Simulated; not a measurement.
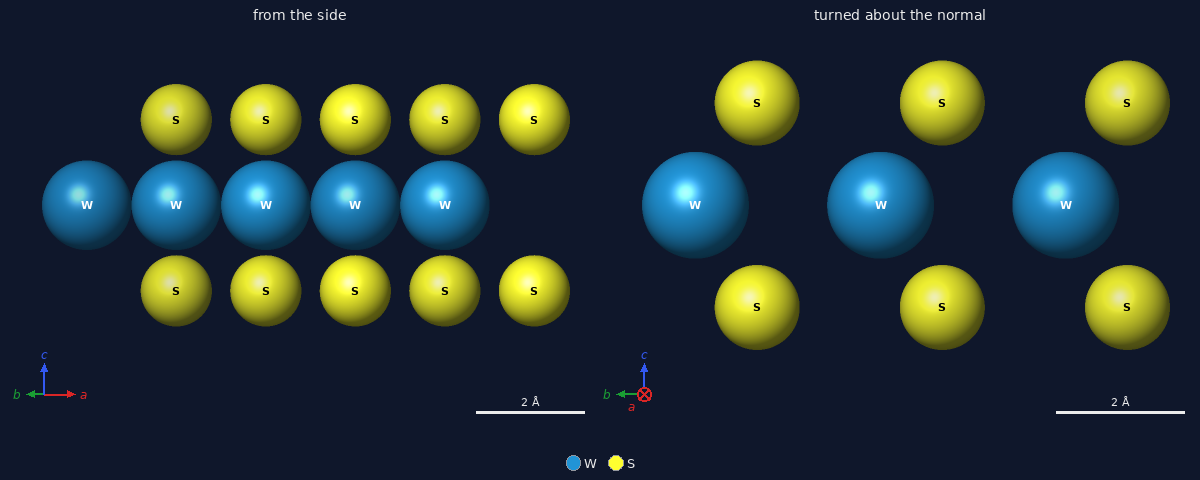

A spheres-only picture of a periodic sheet, seen from the side and turned about the normal. The surface normal points up in side views; the vacuum is left out. 2×3 cells are drawn in the plane, with atoms at the edges repeated.

The cell holds 1 W, 2 S.

Question: What do the upper and lower surfaces expose?

Answer: The top face ends in S, the bottom face in S. The two faces are alike.

Question: How thick is it?

Answer: About 3.2 Å from the lowest to the highest atom.

Question: Write the layer sequence, upper face first.

Answer: Three planes: S / W / S.

Origin of the cell: a structure listed in the Materials Project. The cell was then strained or its atoms displaced on purpose. An electronic-structure calculation with the program was run on it.

At this level of theory the run's own cell isn't at rest (stretched, at -7 GPa and forces up to 1.7 eV/Å), so its distances can differ from those at equilibrium, the more so the softer the solid.

Timing: the PBEsol+D3(BJ) single point behind this (3 atoms in its input) took 9.3 s on one thread of Arm Neoverse V1, with a peak memory of 0.37 GiB. The host was shared, so the time is rough. The program was a development build.
